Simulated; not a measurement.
# Angle-resolved view of the (111) face of rock-salt LuP (6-atom slab), part 4 of 4

Aim: the bands that angle-resolved photoemission would see on the (111) face of rock-salt LuP (6-atom slab), and the vacuum level.

DFT, PBEsol, plane-wave PAW, default files, scalar-relativistic (the session's first sound run).

So far. Step 5 (With spin–orbit coupling): Of the bands kept, 6 cross the Fermi level on this path (spinor bands, one electron each). Step 6 (A slab without images along the normal): The work function move by 0.00 eV at most against the base run, and the converged energy is the same to the last digits.

### 7. Constant-energy maps

Analysers record intensity over the zone at fixed energy, so the same weights are taken on a square grid of wave vectors.

input.yaml

```yaml
crystal:
  lattice:
    - [3.9058563104, 0.0, 0.0]
    - [1.9529281552, 3.3825707883, 0.0]
    - [0.0, 0.0, 21.9727958075]
  atoms:
    - { symbol: Lu, position: [0.0, 0.0, 0.6679761266] }
    - { symbol: P, position: [0.6666666667, 0.6666666667, 0.6049464356] }
    - { symbol: Lu, position: [0.3333333333, 0.3333333333, 0.5302325435] }
    - { symbol: P, position: [0.0, 0.0, 0.4636187829] }
    - { symbol: Lu, position: [0.6666666667, 0.6666666667, 0.391145453] }
    - { symbol: P, position: [0.3333333333, 0.3333333333, 0.318575754] }
kpoints:
  mp_grid: { grid: [12, 12, 1] }
scf:
  occupations: { method: fermi_dirac, width: 0.05 }
  n_extra_bands: 9
hamiltonian:
  xc: pbesol
  pseudopotentials: { kind: paw }
output:
  forces: true
  write_potential: true
  volumetric_format: []
  eigenstates:
    kpoints:
      - [0.2838749, 0.021755, 0.0]
      - [0.343552, 0.0515935, 0.0]
      - [0.4032291, 0.0814321, 0.0]
      - [0.4629062, 0.1112706, 0.0]
      - [-0.4774167, 0.1411091, 0.0]
      - [-0.4177396, 0.1709477, 0.0]
      # [... 162 more points ...]
      - [-0.0596771, -0.0298385, 0.0]
      - [0.0, 0.0, 0.0]
    e_range: [-3.0, 1.5]
    unfold:
      supercell_matrix: [[1, 0, 0], [0, 1, 0], [0, 0, 1]]
      layers:
        axis: 3
        edges: [0.136532, 0.427382, 0.427482, 0.567489, 0.567589, 0.850019]
efield:
  axis: 3
  dipole_correction: true
```

The run is started by

```console
dft run input.yaml --threads 4 --pin off --max-ram 12288MiB --backend cpu --events-out ev --progress --plain --runs-dir out
```

Numbers of over 12 decimals in the logs are rounded to 6 here.

The program printed:

```text
[...]
Crystal: 6 atoms, lattice volume = 290.301 Å³
Basis set: ecut = 420 eV, 5761 PW (Γ), exchange–correlation on 54×54×300 points (8 copies of the dense FFT grid, shifted against one another)
Bands: 54, of which v1, the nominal top of the filled ones, is band 45 counted from 1 (44 counted from 0)
Symmetry: 6 space group operations
[...]
k-points: 19 of 144 (time reversal used)
[...]
SCF iter   1: F=—  HF=-46059.368476 eV  |F-HF|=—  |Δ(HF+E_count)|=         —  Δρ=3.67e-3  dr2=1.40e-1  ethr=1.77e-3  p=0.192 e·Å  D=1.19e-1 V/Å  ΔV_dip=-2.62 eV  dr2_dipole=1.26e-2  V_vac-E_F(+/−)=3.71/6.33 eV  ⟨swp⟩=9.3  Hψ=5069  notcnv=0  defer=13
[...]
SCF iter  10: F=-46059.340974 eV  HF=-46059.340973 eV  |F-HF|=2.27e-8  |Δ(HF+E_count)|=   1.34e-7  Δρ=4.02e-6  dr2=8.24e-8  ethr=1.11e-10  p=0.161 e·Å  D=1.00e-1 V/Å  ΔV_dip=-2.21 eV  dr2_dipole=6.35e-10  V_vac-E_F(+/−)=3.99/6.20 eV  ⟨swp⟩=21.2  Hψ=11465  notcnv=0
[...]
SCF 1 converged in 10 iterations: F = -46059.340974 eV  dr2 = 8.24e-8
[...]
SCF converged after 10 iterations
Free energy (F): -46059.340974 eV
[...]
Internal energy: -46059.288352 eV  (E = F + TS)
E sigma→0 (E₀):  -46059.314663 eV
Entropy (-TS):   -0.052622 eV (-8.770 meV/atom)
Fermi energy:    2.721406 eV
Dipole field:    D = 0.100383 V/Å  (p = 0.161045 e·Å, saw-weighted, corrected)
Work function:   Φ+ = 3.9925 eV   Φ− = 6.1989 eV
[...]
--- Forces (eV/Å), atoms counted from 1 ---
  atom   1  Lu     0.00000000     0.00000000     0.01535944
  atom   2  P     -0.00000000     0.00000000     0.00956279
  atom   3  Lu     0.00000000     0.00000000    -0.02100685
  atom   4  P     -0.00000000    -0.00000000     0.00853961
  atom   5  Lu     0.00000000     0.00000000    -0.61369599
  atom   6  P     -0.00000000     0.00000000     0.60114480
  max |Σ_I F_I| component: 9.62e-5 eV/Å
--- Band table (eV; the first three rows and the last of 19) ---
  k-point 0: bands = [... 41 lower, 1.3446, 1.9647, 2.7561, 3.1737, 3.1737, 4.0482, 4.0482, 4.3925, ... 5 higher]
  k-point 1: bands = [... 41 lower, 1.3125, 2.1051, 2.5183, 3.1027, 3.1226, 3.8706, 4.0776, 4.3015, ... 5 higher]
  k-point 2: bands = [... 41 lower, 1.2226, 1.9103, 2.3455, 2.8500, 2.9965, 3.4815, 4.1943, 4.2975, ... 5 higher]
  k-point 18: bands = [... 41 lower, 0.4442, 1.1748, 1.5760, 2.3468, 2.9572, 3.5998, 4.7053, 5.2083, ... 5 higher]
```

Elapsed: 39 s, on 4 threads of Intel Xeon 6975P-C (Granite Rapids), shared host; peak memory 1.6 GiB.

Numbers from this step:

- Fermi energy: 2.721 eV
- work function, upper face: 3.991 eV

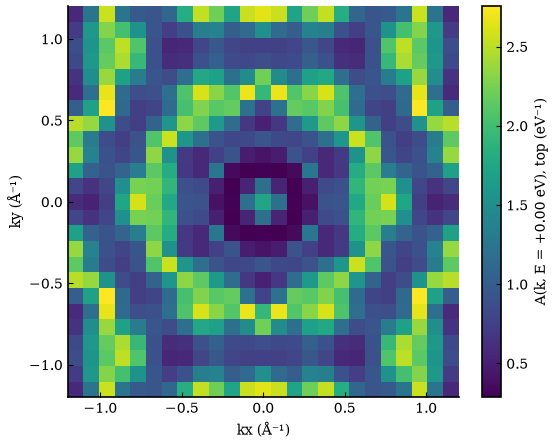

A(k, E = +0.00 eV), top over kx and ky. Zero: Fermi level; centre [0, 0, 0]; axes [1, 0, 0], [0, 1, 0].

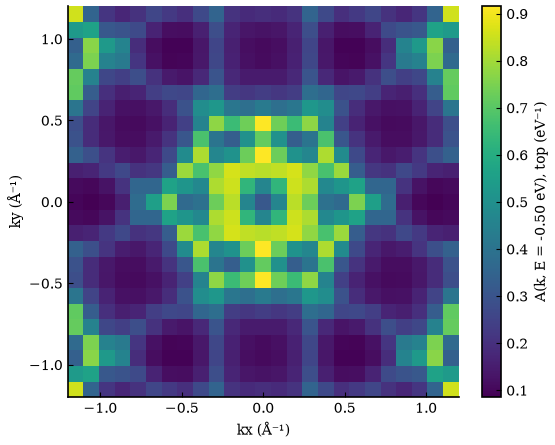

A(k, E = -0.50 eV), top over kx and ky. Zero: Fermi level; centre [0, 0, 0]; axes [1, 0, 0], [0, 1, 0].

Levels are drawn here with a half width of 0.1 eV, so heights of A(k,E) don't compare between steps with other widths.

In the map at +0.00 eV the intensity peaks 1.12 Å⁻¹ from the map's centre (the map runs past the first zone), and 74 % of the points pass 30 % of that peak; the grid step of 0.10 Å⁻¹ is coarse against sharp contours.

### 8. Spin texture

This step: DFT, PBEsol, plane-wave PAW, default files, with spin-orbit coupling.

With spinors each state has a spin direction, which spin-resolved photoemission measures; a small grid round the zone centre shows its winding.

input.yaml, the sections that differ from step 7:

```yaml
kpoints:
  mp_grid: { grid: [12, 12, 1] }
  band_path:
    path:
      - [-0.0932455, -0.1273757, 0.0]
      - [-0.0699341, -0.11572, 0.0]
      - [-0.0466227, -0.1040643, 0.0]
      - [-0.0233114, -0.0924086, 0.0]
      - [0.0, -0.0807529, 0.0]
      - [0.0233114, -0.0690972, 0.0]
      # [... 73 more points ...]
      - [0.0699341, 0.11572, 0.0]
      - [0.0932455, 0.1273757, 0.0]
    npoints: 1
scf:
  occupations: { method: fermi_dirac, width: 0.05 }
  n_extra_bands: 18
hamiltonian:
  xc: pbesol
  pseudopotentials: { kind: paw_fr }
output:
  forces: true
  write_potential: true
  volumetric_format: []
  fatbands: true
magnetization:
  noncollinear: true
  spin_orbit: true
# crystal, efield: as in step 7
```

The program printed:

```text
[...]
Crystal: 6 atoms, lattice volume = 290.301 Å³
Basis set: ecut = 420 eV, 5761 PW (Γ), exchange–correlation on 54×54×300 points (8 copies of the dense FFT grid, shifted against one another)
Bands: 108, of which v1, the nominal top of the filled ones, is band 90 counted from 1 (89 counted from 0)
Symmetry: 6 space group operations + 6 with time reversal
[...]
k-points: 19 of 144 (time reversal used)
Projection manifold: j_resolved (fully-relativistic pseudo-atomic orbitals)
[...]
SCF iter   1: F=—  HF=-46113.212579 eV  |F-HF|=—  |Δ(HF+E_count)|=         —  Δρ=3.31e-2  dr2=4.50e1  dr2_m=0.00e0 (ungated)  ethr=3.10e-3  |M|=0.00e0 ∫|m|=0.00e0 μB  |m|>n=0.0e0 m-floor=0.0e0 τ_xc=0.0e0  β_m=1.00  p=0.000 e·Å  D=6.59e-8 V/Å  ΔV_dip=-0.00 eV  dr2_dipole=2.73e1  V_vac-E_F(+/−)=6.85/6.85 eV  ⟨swp⟩=8.1  Hψ=11359  notcnv=0  defer=34
[...]
SCF iter  21: F=-46109.650486 eV  HF=-46109.650487 eV  |F-HF|=1.08e-7  |Δ(HF+E_count)|=   4.50e-8  Δρ=3.86e-6  dr2=4.90e-8  dr2_m=0.00e0 (ungated)  ethr=1.11e-10  |M|=0.00e0 ∫|m|=0.00e0 μB  |m|>n=0.0e0 m-floor=0.0e0 τ_xc=0.0e0  p=0.161 e·Å  D=1.00e-1 V/Å  ΔV_dip=-2.21 eV  dr2_dipole=1.34e-8  V_vac-E_F(+/−)=3.99/6.20 eV  ⟨swp⟩=13.3  Hψ=22124  notcnv=0
[...]
SCF 1 converged in 21 iterations: F = -46109.650486 eV  dr2 = 4.90e-8
[...]
SCF converged after 21 iterations
Magnetization: |M| = 0.0000 μB,  M = (+0.0000, +0.0000, +0.0000) μB
Absolute magnetization: 0.0000 μB (∫|m|)
  site 0: m = (+0.0000, +0.0000, +0.0000) μB, |m| = 0.0000 μB  (R = 1.09 Å)
  site 1: m = (+0.0000, +0.0000, +0.0000) μB, |m| = 0.0000 μB  (R = 1.09 Å)
  site 2: m = (+0.0000, +0.0000, +0.0000) μB, |m| = 0.0000 μB  (R = 1.11 Å)
  site 3: m = (+0.0000, +0.0000, +0.0000) μB, |m| = 0.0000 μB  (R = 1.11 Å)
  site 4: m = (+0.0000, +0.0000, +0.0000) μB, |m| = 0.0000 μB  (R = 1.14 Å)
  site 5: m = (+0.0000, +0.0000, +0.0000) μB, |m| = 0.0000 μB  (R = 1.14 Å)
Free energy (F): -46109.650486 eV
[...]
Internal energy: -46109.598856 eV  (E = F + TS)
E sigma→0 (E₀):  -46109.624671 eV
Entropy (-TS):   -0.051631 eV (-8.605 meV/atom)
Fermi energy:    2.715567 eV
Dipole field:    D = 0.100615 V/Å  (p = 0.161417 e·Å, saw-weighted, corrected)
Work function:   Φ+ = 3.9924 eV   Φ− = 6.2039 eV
[...]
--- Forces (eV/Å), atoms counted from 1 ---
  atom   1  Lu     0.00000000     0.00000000    -0.01694282
  atom   2  P     -0.00000000     0.00000000     0.00946683
  atom   3  Lu    -0.00000000     0.00000000    -0.01235029
  atom   4  P      0.00000000     0.00000000     0.00209720
  atom   5  Lu    -0.00000000     0.00000000    -0.60807473
  atom   6  P      0.00000000     0.00000000     0.62584380
  max |Σ_I F_I| component: 4.00e-5 eV/Å
--- Band table (eV; the first three rows and the last of 19) ---
  k-point 0: bands = [... 86 lower, 2.7559, 2.7559, 3.1559, 3.1559, 3.1825, 3.1825, 4.0075, 4.0075, ... 14 higher]
  k-point 1: bands = [... 86 lower, 2.5185, 2.5189, 3.0584, 3.0925, 3.1349, 3.1499, 3.8482, 3.8603, ... 14 higher]
  k-point 2: bands = [... 86 lower, 2.3236, 2.3626, 2.8152, 2.8770, 2.9791, 3.0078, 3.4588, 3.5091, ... 14 higher]
  k-point 18: bands = [... 86 lower, 1.5481, 1.6027, 2.3290, 2.3650, 2.9251, 2.9761, 3.5447, 3.6629, ... 14 higher]
```

Wall time 3.7 min (4 threads); peak memory 3.4 GiB; 15 min of CPU time.

This step gave:

```yaml
free_energy: -46109.6505 eV
energy_at_zero_smearing: -46109.6247 eV
smearing_term_ts: 0.05163 eV
fermi_energy: 2.716 eV
work_function_upper_face: 3.994 eV
work_function_lower_face: 6.203 eV
```

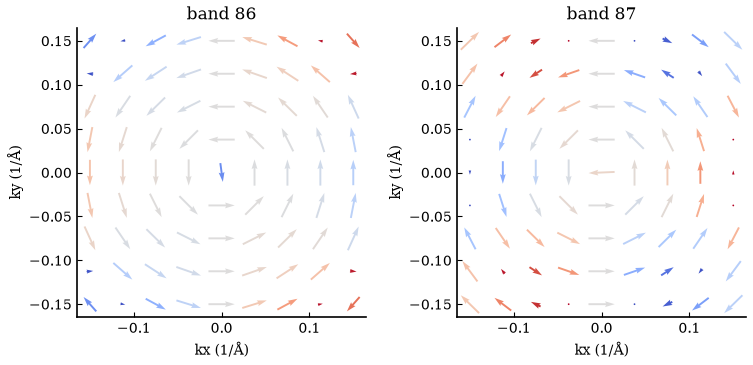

Spin of the bands with the largest spin expectation: arrows in the plane, colour for the normal part (red up, blue down).

Over the map, band 86 has a mean tangential spin of +0.81, a mean radial spin of -0.00 and a mean |σz| of 0.24, a Rashba-like winding. Bands are counted by energy, so a crossing mixes characters, and in degenerate pairs only the sum is defined.

### 9. What came out

| Property | Result |
| --- | --- |
| work function | 3.99 eV (other face 6.20 eV) |
| states held at the top | 0.24 eV at K (98 % in the top region); 0.39 eV at M (92 % in the top region); 2.49 eV at K (94 % in the top region) |
| Lu 5d centre of the filled part above −10 eV, from the plotted curve, layer 1 | -2.08 eV |
| Lu 5d centre of the filled part above −10 eV, from the plotted curve, layer 3 | -3.16 eV |

The Fermi level of the (111) face of rock-salt LuP (6-atom slab) lies 3.99 eV (other face 6.20 eV) below the vacuum. 3 levels of weight over 0.3 between −3.0 and 2.7 eV at the labelled points keep to the outer layers (over 60 % in the top region, under 6 % in the middle), as surface states do (in so thin a slab a quantum-well level with a node in the middle can look the same); of these the nearest to the zero is at 0.24 eV (K), an empty state that only inverse or two-photon photoemission would see. At 21.2 eV the valence spectrum has its highest listed peaks within 10.8 eV at 0.2 eV (Lu 5d), 2.5 eV (Lu 5d), 4.0 eV (mixed, Lu 5d leading), 4.7 eV (mixed, Lu 4f leading) and 5.7 eV (Lu 4f). At 1486.7 eV the valence spectrum has its highest listed peaks within 13 eV at 4.2 eV (Lu 4f), 4.7 eV (Lu 4f) and 5.7 eV (Lu 4f). The shell named is the one with most of the intensity, cross sections included, not always the one with most states there. With spin-orbit coupling on, the work function stays within 0.02 eV. With Coulomb interaction cut along the normal, the work function stays within 0.02 eV. The structure comes from a computed Materials Project entry, not from a measurement. Semilocal functionals put filled localised shells such as Lu 4f too near the top of the filled states. Small or evenly spaced maxima in the DOS and spectra can be ripples of the k-mesh or the slab's few quantum-well levels. The slab's own atoms span 7.7 Å, so bulk bands appear as a few quantum-well levels, and states of the two faces can mix. The program warns of density or levels in the vacuum in some of these runs, so vacuum levels and energy differences can be a little off.

[Logs are printed without paths, hosts, clocks, repeated set-up lines and the standing remarks that a program may print on its own settings, such as how far it seeks lower states.]

[Hosts, paths, dates, database ids (printed as entryN), source tags and the programs' standing remarks are cut or masked in the printed files.]

[Maps of the electrostatic potential energy from the program leave out the sawtooth potential of an applied field or a dipole correction, so their vacuum need not be flat; work functions include it.]
